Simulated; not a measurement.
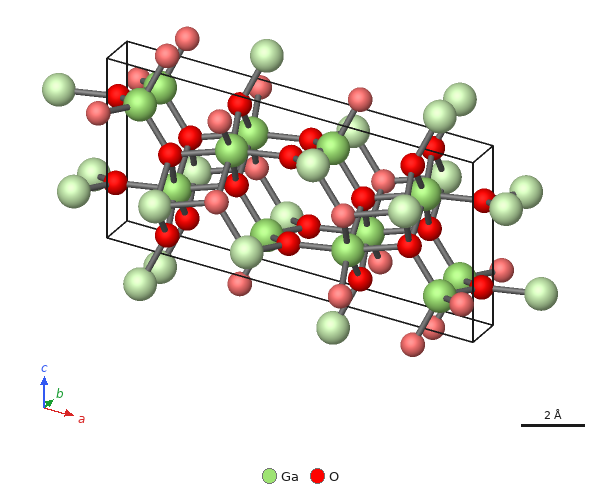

Figure 1. The starting structure (ball-and-stick view of the cell 2 times as large as that of the calculation, set on its symmetry axes, seen slightly off an axis; neighbours outside the cell are drawn fainter). Near neighbours in the crystal (not all of them lie inside the picture): Ga has 6 O at 1.94 to 2.08 Å; Ga has 4 O at 1.84 to 1.87 Å; O has 3 Ga at 1.84 to 1.95 Å; O has 4 Ga at 1.87 to 2.08 Å.

Geometry relaxation, with input and output: Ga$_{2}$O$_{3}$ (part 1 of 3)

System: Ga$_{2}$O$_{3}$ (10 atoms in the cell).
Method: DFT, PBE, plane waves, PAW, no spin polarisation.

The structure derives from a Materials Project entry.

**The input**
```yaml
crystal:
  lattice:
    - [6.1402367086, -1.5237836756, 0.0]
    - [6.1402367086, 1.5237836756, 0.0]
    - [-1.3841308865, 0.0, 5.6503488592]
  atoms:
    - { symbol: Ga, position: [0.3411617, 0.3411617, 0.68526966] }
    - { symbol: Ga, position: [0.6588383, 0.6588383, 0.31473034] }
    - { symbol: Ga, position: [0.9095256, 0.9095256, 0.205214] }
    - { symbol: Ga, position: [0.0904744, 0.0904744, 0.794786] }
    - { symbol: O, position: [0.50353087, 0.50353087, 0.74333591] }
    - { symbol: O, position: [0.49646913, 0.49646913, 0.25666409] }
    - { symbol: O, position: [0.82662894, 0.82662894, 0.43676984] }
    - { symbol: O, position: [0.17337106, 0.17337106, 0.56323016] }
    - { symbol: O, position: [0.16450498, 0.16450498, 0.10915408] }
    - { symbol: O, position: [0.83549502, 0.83549502, 0.89084592] }
basis:
  ecutwfc: "25.7 Ry"
kpoints:
  mp_grid: { grid: [8, 8, 4] }
hamiltonian:
  xc: pbe
scf:
  occupations: { method: gaussian, width: 0.02 }
  lower_state_search: standard
  mixing: { preconditioner: resta }
output:
  forces: true
  eigenvalues: true
  stress: true
relax:
  adjacent_minimum: "off"
  f_tol: 0.005
  max_steps: 80
  cell: { stress_tol: 0.05 }
```

Machine: 8 threads of Intel Xeon @ 2.50GHz (Skylake/Cascade Lake), 32 GiB of memory available, shared host.

Launched with:
```bash
dft run input.yaml --threads 8 --pin off --max-ram 16384MiB --backend cpu --events-out ev --progress --plain --runs-dir out
```

**What the program printed**
```
Warning: basis.ecutwfc = 349.6663132609458 eV is below the records' recommended 420 eV, and the density's cutoff is lower with it unless basis.ecutrho_ratio is high enough to keep the records' density cutoff: compare with a run at a higher cutoff
The last accepted step is kept in [file] (removed where the run ends without a failure and the disk answers)
basis.fft_grid_basis auto: the FFT boxes are laid along the combinations [[1, -1, 0], [0, 1, 0], [0, 0, 1]] of the cell's own vectors, 3.048, 6.326 and 5.817 Å long. The dense box has 20×40×36 points. Along the cell's own vectors, as sized, it would have 40×40×36, 2.00 times as many. Of the 4 symmetry operations that the crystal satisfies within crystal.symmetry.tolerance (time reversal apart; of a slab, those that keep its plane) the dense box along the cell's own vectors carries 4, and the one as laid loses 2 of those. basis.fft_grid_basis: typed keeps the cell's own vectors: state it where this run's energies or levels are differenced outside the engine with another run's, or held beside a run that keeps those vectors.
Engine: dft, x86_64-unknown-linux-gnu
Pseudopotentials: kind: paw
Pseudopotential: Ga, paw, valence charge 13, recommended cutoff 420 eV (normal), Ga.paw
Pseudopotential: O, paw, valence charge 6, recommended cutoff 420 eV (normal), O.paw
Functional definition: PBE
  parameter kappa = 0.804
  parameter beta = 0.06672455060314922
  exchange = pbe_x(kappa = kappa, mu = beta*pi^2/3)
  correlation = pbe_c(beta = beta)
Crystal: 10 atoms, lattice volume = 105.734 Å³
Basis set: ecut = 349.6663132609458 eV, 1577 PW (Γ), FFT grids on a1−a2, a2, a3, exchange–correlation on 40×80×72 points (8 copies of the dense FFT grid, shifted against one another)
Bands: 54, of which v1, the nominal top of the filled ones, is band 44 counted from 1 (43 counted from 0)
Symmetry: 4 space group operations
Space group: C2/m (ITA 12), of the structure as read, at distance tolerance 4.7e-5 Å
k-points: 78 of 256
Non-local potential: Ga, projectors of the file, l = 0: 2, l = 1: 2, l = 2: 3, l = 3: 1
Non-local potential: O, projectors of the file, l = 0: 2, l = 1: 2, l = 2: 1
PAW form: soft (Blöchl's): semilocal exchange-correlation on the pseudo side does not see the compensation charge
PAW one-centre angular grid: Ga, 590 points (default); XC on 64 Gauss nodes
PAW one-centre angular grid: O, 110 points (default); XC on 64 Gauss nodes
Initial density: superposition of atomic densities (neutral atoms: chi_scale 0, normalization atom), corrected by the library's trained network
Initial wavefunctions: pseudopotential atomic-orbital guess
Functional: x = pbe(κ = 0.804, μ = 0.2195149727645171), c = pbe(β = 0.06672455060314922)
SCF iter   1: F=—  HF=-18539.489642 eV  |F-HF|=—  |Δ(HF+E_count)|=         —  Δρ=5.75e-3  dr2=7.00e-3  ethr=1.77e-3  ⟨swp⟩=6.3  Hψ=15270  notcnv=0  defer=10
preconditioner: resta → Resta (q_TF=auto, 2.646 Å⁻¹)  ε∞=4.7, the Penn estimate 4.650671474835999  [insulator: Δε(μ)=2.288 eV  Ē_g=17.730 eV  σ=0.020 eV  W_gap=1.00  ℏωp=33.9 eV]
SCF iter   2: F=—  HF=-18539.493394 eV  |F-HF|=—  |Δ(HF+E_count)|=   3.75e-3  Δρ=2.55e-3  dr2=1.23e-3  ethr=7.96e-6  ⟨swp⟩=2.0  Hψ=8820  notcnv=0  defer=306
SCF iter   3: F=—  HF=-18539.495377 eV  |F-HF|=—  |Δ(HF+E_count)|=   1.98e-3  Δρ=1.01e-3  dr2=1.84e-4  ethr=1.40e-6  ⟨swp⟩=2.2  Hψ=7353  notcnv=0  defer=306
SCF iter   4: F=—  HF=-18539.495755 eV  |F-HF|=—  |Δ(HF+E_count)|=   3.78e-4  Δρ=1.30e-4  dr2=1.14e-5  ethr=2.09e-7  ⟨swp⟩=2.0  Hψ=7338  notcnv=0  defer=306
SCF iter   5: F=—  HF=-18539.495788 eV  |F-HF|=—  |Δ(HF+E_count)|=   3.31e-5  Δρ=3.94e-5  dr2=1.97e-6  ethr=1.29e-8  ⟨swp⟩=2.0  Hψ=7147  notcnv=0  defer=306
SCF iter   6: F=-18539.495790 eV  HF=-18539.495790 eV  |F-HF|=2.76e-8  |Δ(HF+E_count)|=   1.50e-6  Δρ=8.43e-6  dr2=8.74e-8  ethr=1.14e-10  ⟨swp⟩=8.2  Hψ=19777  notcnv=0
SCF 1 converged in 6 iterations: F = -18539.495790 eV  dr2 = 8.74e-8
  greatest PAW one-centre occupation: 0.998 electrons in one spin orbital (limit 2), on the Ga atom at site 1 (counted from 0), in its partial waves of l = 2
relax step   1: F+E_penalty+E_count = -18539.49578955 eV  Δ(F+E_penalty+E_count) = +0.000e0 eV  max|allowed force component| = 1.564e-1 eV/Å  Δτ_max = 0.0000 Å  P = +6.555 GPa  Ω = 105.734 Å³  (6 SCF iters, dr2 threshold 1.00e-7 eV, accepted)
Crystal: 10 atoms, lattice volume = 107.882 Å³
Basis set: ecut = 349.6663132609458 eV, 1617 PW (Γ), FFT grids on a1−a2, a2, a3, exchange–correlation on 40×80×72 points (8 copies of the dense FFT grid, shifted against one another)
Initial density: handed on by an earlier stage of this run
Initial wavefunctions: those handed on with the density
iter 1 solved again at ethr=1.30e-5 eV; its pass at ethr=3.10e-3 eV (dr2=1.14e-2 eV) is discarded
SCF iter   1: F=—  HF=-18539.457495 eV  |F-HF|=—  |Δ(HF+E_count)|=         —  Δρ=3.96e-3  dr2=1.13e-2  ethr=1.30e-5  ⟨swp⟩=2.4  Hψ=17261  notcnv=0
preconditioner: resta → Resta (q_TF=auto, 2.637 Å⁻¹)  ε∞=4.7, the Penn estimate 4.655286190982654  [insulator: Δε(μ)=2.119 eV  Ē_g=17.541 eV  σ=0.020 eV  W_gap=1.00  ℏωp=33.5 eV]
SCF iter   2: F=—  HF=-18539.454328 eV  |F-HF|=—  |Δ(HF+E_count)|=   3.17e-3  Δρ=1.24e-3  dr2=9.16e-4  ethr=1.28e-5  ⟨swp⟩=2.3  Hψ=8174  notcnv=0
SCF iter   3: F=—  HF=-18539.454425 eV  |F-HF|=—  |Δ(HF+E_count)|=   9.72e-5  Δρ=6.07e-4  dr2=2.86e-4  ethr=1.04e-6  ⟨swp⟩=1.0  Hψ=4212  notcnv=0
SCF iter   4: F=—  HF=-18539.454505 eV  |F-HF|=—  |Δ(HF+E_count)|=   7.99e-5  Δρ=1.47e-4  dr2=1.84e-5  ethr=3.25e-7  ⟨swp⟩=2.4  Hψ=7668  notcnv=0
SCF iter   5: F=—  HF=-18539.454511 eV  |F-HF|=—  |Δ(HF+E_count)|=   6.65e-6  Δρ=9.18e-5  dr2=7.08e-6  ethr=2.09e-8  ⟨swp⟩=2.0  Hψ=7609  notcnv=0
SCF iter   6: F=-18539.454511 eV  HF=-18539.454511 eV  |F-HF|=2.06e-7  |Δ(HF+E_count)|=   7.77e-7  Δρ=1.47e-5  dr2=1.90e-7  ethr=1.14e-9  ⟨swp⟩=4.0  Hψ=19645  notcnv=0
SCF 2 converged in 6 iterations: F = -18539.454511 eV  dr2 = 1.90e-7
relax step   2: F+E_penalty+E_count = -18539.45451076 eV  Δ(F+E_penalty+E_count) = +4.128e-2 eV  max|allowed force component| = 9.263e-2 eV/Å  Δτ_max = 0.0101 Å  P = +1.671 GPa  Ω = 107.882 Å³  energy of the carried Pulay correction = -9.351e-2 eV  (6 SCF iters, dr2 threshold 1.00e-6 eV, accepted)
Crystal: 10 atoms, lattice volume = 108.535 Å³
iter 1 solved again at ethr=2.08e-6 eV; its pass at ethr=3.10e-3 eV (dr2=1.83e-3 eV) is discarded
SCF iter   1: F=—  HF=-18539.431611 eV  |F-HF|=—  |Δ(HF+E_count)|=         —  Δρ=1.76e-3  dr2=1.79e-3  ethr=2.08e-6  ⟨swp⟩=2.0  Hψ=17360  notcnv=0
preconditioner: resta → Resta (q_TF=auto, 2.635 Å⁻¹)  ε∞=4.6, the Penn estimate 4.647551961973034  [insulator: Δε(μ)=2.073 eV  Ē_g=17.507 eV  σ=0.020 eV  W_gap=1.00  ℏωp=33.4 eV]
SCF iter   2: F=—  HF=-18539.431122 eV  |F-HF|=—  |Δ(HF+E_count)|=   4.89e-4  Δρ=6.40e-4  dr2=1.78e-4  ethr=2.04e-6  ⟨swp⟩=2.4  Hψ=7462  notcnv=0
SCF iter   3: F=—  HF=-18539.431166 eV  |F-HF|=—  |Δ(HF+E_count)|=   4.40e-5  Δρ=2.68e-4  dr2=4.45e-5  ethr=2.03e-7  ⟨swp⟩=2.0  Hψ=7264  notcnv=0
SCF iter   4: F=—  HF=-18539.431176 eV  |F-HF|=—  |Δ(HF+E_count)|=   9.14e-6  Δρ=7.32e-5  dr2=5.67e-6  ethr=5.05e-8  ⟨swp⟩=2.0  Hψ=6997  notcnv=0
SCF iter   5: F=—  HF=-18539.431176 eV  |F-HF|=—  |Δ(HF+E_count)|=   6.11e-7  Δρ=4.50e-5  dr2=1.81e-6  ethr=1.14e-9  ⟨swp⟩=6.0  Hψ=18079  notcnv=0
SCF iter   6: F=-18539.431176 eV  HF=-18539.431176 eV  |F-HF|=7.86e-10  |Δ(HF+E_count)|=   5.05e-8  Δρ=1.32e-5  dr2=1.73e-7  ethr=1.14e-9  ⟨swp⟩=5.0  Hψ=15123  notcnv=0
SCF 3 converged in 6 iterations: F = -18539.431176 eV  dr2 = 1.73e-7
relax step   3: F+E_penalty+E_count = -18539.43117622 eV  Δ(F+E_penalty+E_count) = +2.333e-2 eV  max|allowed force component| = 2.106e-2 eV/Å  Δτ_max = 0.0071 Å  P = +0.069 GPa  Ω = 108.535 Å³  energy of the carried Pulay correction = -1.216e-1 eV  (6 SCF iters, dr2 threshold 1.00e-6 eV, accepted)
Crystal: 10 atoms, lattice volume = 108.554 Å³
iter 1 solved again at ethr=3.55e-7 eV; its pass at ethr=3.10e-3 eV (dr2=3.12e-4 eV) is discarded
SCF iter   1: F=—  HF=-18539.430562 eV  |F-HF|=—  |Δ(HF+E_count)|=         —  Δρ=9.93e-4  dr2=3.11e-4  ethr=3.55e-7  ⟨swp⟩=3.0  Hψ=16133  notcnv=0
preconditioner: resta → Resta (q_TF=auto, 2.634 Å⁻¹)  ε∞=4.6, the Penn estimate 4.645021220354333  [insulator: Δε(μ)=2.076 eV  Ē_g=17.512 eV  σ=0.020 eV  W_gap=1.00  ℏωp=33.4 eV]
SCF iter   2: F=—  HF=-18539.430510 eV  |F-HF|=—  |Δ(HF+E_count)|=   5.23e-5  Δρ=4.87e-4  dr2=7.69e-5  ethr=3.53e-7  ⟨swp⟩=2.3  Hψ=7230  notcnv=0
SCF iter   3: F=—  HF=-18539.430574 eV  |F-HF|=—  |Δ(HF+E_count)|=   6.43e-5  Δρ=1.19e-4  dr2=1.21e-5  ethr=8.74e-8  ⟨swp⟩=2.0  Hψ=7023  notcnv=0
SCF iter   4: F=—  HF=-18539.430573 eV  |F-HF|=—  |Δ(HF+E_count)|=   1.32e-6  Δρ=3.29e-5  dr2=1.26e-6  ethr=1.37e-8  ⟨swp⟩=2.0  Hψ=7282  notcnv=0
SCF iter   5: F=—  HF=-18539.430573 eV  |F-HF|=—  |Δ(HF+E_count)|=   1.86e-7  Δρ=1.92e-5  dr2=3.01e-7  ethr=1.44e-9  ⟨swp⟩=2.0  Hψ=5638  notcnv=0
SCF iter   6: F=-18539.430573 eV  HF=-18539.430573 eV  |F-HF|=1.30e-8  |Δ(HF+E_count)|=   5.49e-8  Δρ=3.50e-6  dr2=1.35e-8  ethr=1.51e-10  ⟨swp⟩=4.6  Hψ=14087  notcnv=0
SCF 4 converged in 6 iterations: F = -18539.430573 eV  dr2 = 1.35e-8
relax step   4: F+E_penalty+E_count = -18539.43057329 eV  Δ(F+E_penalty+E_count) = +6.029e-4 eV  max|allowed force component| = 1.604e-2 eV/Å  Δτ_max = 0.0056 Å  P = -0.050 GPa  Ω = 108.554 Å³  energy of the carried Pulay correction = -1.224e-1 eV  (6 SCF iters, dr2 threshold 1.33e-7 eV, accepted)
Crystal: 10 atoms, lattice volume = 108.528 Å³
iter 1 solved again at ethr=1.75e-7 eV; its pass at ethr=3.10e-3 eV (dr2=1.54e-4 eV) is discarded
SCF iter   1: F=—  HF=-18539.431710 eV  |F-HF|=—  |Δ(HF+E_count)|=         —  Δρ=6.60e-4  dr2=1.54e-4  ethr=1.75e-7  ⟨swp⟩=2.8  Hψ=15534  notcnv=0
preconditioner: resta → Resta (q_TF=auto, 2.635 Å⁻¹)  ε∞=4.6, the Penn estimate 4.64495732122165  [insulator: Δε(μ)=2.079 eV  Ē_g=17.514 eV  σ=0.020 eV  W_gap=1.00  ℏωp=33.4 eV]
SCF iter   2: F=—  HF=-18539.431671 eV  |F-HF|=—  |Δ(HF+E_count)|=   3.86e-5  Δρ=3.16e-4  dr2=3.33e-5  ethr=1.75e-7  ⟨swp⟩=2.9  Hψ=5988  notcnv=0
SCF iter   3: F=—  HF=-18539.431734 eV  |F-HF|=—  |Δ(HF+E_count)|=   6.27e-5  Δρ=5.43e-5  dr2=2.28e-6  ethr=3.79e-8  ⟨swp⟩=2.1  Hψ=6914  notcnv=0
SCF iter   4: F=—  HF=-18539.431734 eV  |F-HF|=—  |Δ(HF+E_count)|=   1.58e-7  Δρ=1.54e-5  dr2=2.53e-7  ethr=2.59e-9  ⟨swp⟩=2.1  Hψ=6636  notcnv=0
SCF iter   5: F=-18539.431734 eV  HF=-18539.431734 eV  |F-HF|=4.54e-9  |Δ(HF+E_count)|=   1.96e-7  Δρ=5.73e-6  dr2=2.85e-8  ethr=3.98e-11  ⟨swp⟩=5.0  Hψ=16163  notcnv=0
SCF 5 converged in 5 iterations: F = -18539.431734 eV  dr2 = 2.85e-8
relax step   5: F+E_penalty+E_count = -18539.43173422 eV  Δ(F+E_penalty+E_count) = -1.161e-3 eV  max|allowed force component| = 8.100e-3 eV/Å  Δτ_max = 0.0024 Å  P = +0.002 GPa  Ω = 108.528 Å³  energy of the carried Pulay correction = -1.213e-1 eV  (5 SCF iters, dr2 threshold 3.50e-8 eV, accepted)
iter 1 solved again at ethr=2.64e-8 eV; its pass at ethr=3.10e-3 eV (dr2=2.32e-5 eV) is discarded
SCF iter   1: F=—  HF=-18539.431687 eV  |F-HF|=—  |Δ(HF+E_count)|=         —  Δρ=2.52e-4  dr2=2.32e-5  ethr=2.64e-8  ⟨swp⟩=2.0  Hψ=12630  notcnv=0
preconditioner: resta → Resta (q_TF=auto, 2.635 Å⁻¹)  ε∞=4.6, the Penn estimate 4.645125382556114  [insulator: Δε(μ)=2.079 eV  Ē_g=17.513 eV  σ=0.020 eV  W_gap=1.00  ℏωp=33.4 eV]
SCF iter   2: F=—  HF=-18539.431756 eV  |F-HF|=—  |Δ(HF+E_count)|=   6.86e-5  Δρ=1.21e-4  dr2=5.08e-6  ethr=2.63e-8  ⟨swp⟩=2.8  Hψ=7185  notcnv=0
SCF iter   3: F=—  HF=-18539.431754 eV  |F-HF|=—  |Δ(HF+E_count)|=   2.55e-6  Δρ=2.88e-5  dr2=6.13e-7  ethr=5.78e-9  ⟨swp⟩=2.1  Hψ=6727  notcnv=0
SCF iter   4: F=—  HF=-18539.431753 eV  |F-HF|=—  |Δ(HF+E_count)|=   3.11e-8  Δρ=5.92e-6  dr2=4.71e-8  ethr=6.96e-10  ⟨swp⟩=2.0  Hψ=6136  notcnv=0
SCF iter   5: F=—  HF=-18539.431754 eV  |F-HF|=—  |Δ(HF+E_count)|=   3.40e-8  Δρ=2.15e-6  dr2=4.33e-9  ethr=5.35e-11  ⟨swp⟩=2.9  Hψ=7566  notcnv=0
SCF iter   6: F=-18539.431754 eV  HF=-18539.431754 eV  |F-HF|=4.62e-10  |Δ(HF+E_count)|=  4.07e-10  Δρ=8.82e-7  dr2=8.85e-10  ethr=4.66e-12  ⟨swp⟩=4.1  Hψ=13711  notcnv=0
SCF 6 converged in 6 iterations: F = -18539.431754 eV  dr2 = 8.85e-10
relax step   6: F+E_penalty+E_count = -18539.43175351 eV  Δ(F+E_penalty+E_count) = -1.929e-5 eV  max|allowed force component| = 2.672e-3 eV/Å  Δτ_max = 0.0010 Å  P = +0.000 GPa  Ω = 108.528 Å³  energy of the carried Pulay correction = -1.213e-1 eV  (6 SCF iters, dr2 threshold 4.10e-9 eV, accepted)
Initial wavefunctions: pseudopotential atomic-orbital guess (no wavefunctions were taken with the density)
iter 1 solved again at ethr=6.77e-7 eV; its pass at ethr=3.10e-3 eV (dr2=5.95e-4 eV) is discarded
```

Time and hardware: the run behind this (10 atoms in its input) took 35 s of wall time on 8 threads of Intel Xeon Platinum 8259CL (Skylake/Cascade Lake). The machine was shared with other jobs. The program was a development build.
